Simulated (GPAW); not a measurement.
# Local fields in the response of AlAs

AlAs in the cubic space group F4̄3m, a = 5.661 Å. GPAW computed the response with LDA, in the random-phase approximation with local fields, on a mesh of 16 × 16 × 16 k-points, with Lorentzian lines of 0.20 eV full width, widened afterwards by a Gaussian of 0.29 eV to dampen the ripples of the k-mesh.

An outer field makes the electrons answer unevenly within the cell, and that unevenness acts back on them. Leaving it out gives the dashed curve.

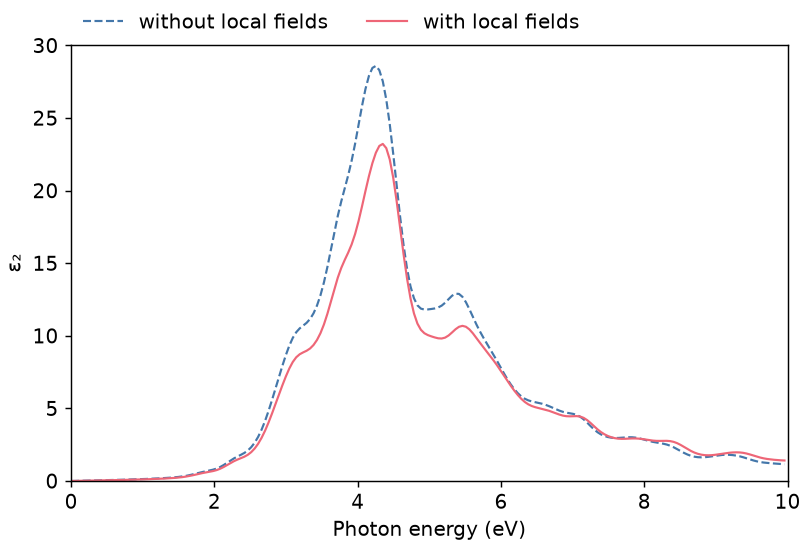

Local fields take the electrons' dielectric constant ε∞ from 10.21 to 8.91, a change of −12.8 %. Over the range shown they shrink the area under ε₂ by 13 %. The tallest peak of ε₂ stays near 4.3 eV while its height goes from 28.6 to 23.2.

Small bumps, above all near the onset, can be left over from the k-mesh. The attraction between electron and hole is left out; it would move strength to lower energies. The smallest gap of all, 1.34 eV on the mesh, is indirect; the weak absorption that sets in there needs phonons and is missing here. LDA as a rule gives too small gaps, so direct absorption probably starts at a higher energy in the real crystal.

Wall times in the study that this comes from, which may hold more runs than are used here (GPAW, LDA, AlAs, 2 atoms, cutoff 250 eV), all on 1 thread of Intel Xeon Platinum 8488C (Sapphire Rapids), shared host:

| run | k-mesh | local-field cutoff | wall time |
| --- | --- | --- | --- |
| SCF | 7×7×7 | – | 2.1 s |
| states at fixed density | 16×16×16 | – | 28 s |
| dielectric function | 16×16×16 | 60 eV | 5.2 s |

Each time is that of one step. Some steps read the files of earlier runs, which need not all be listed here.
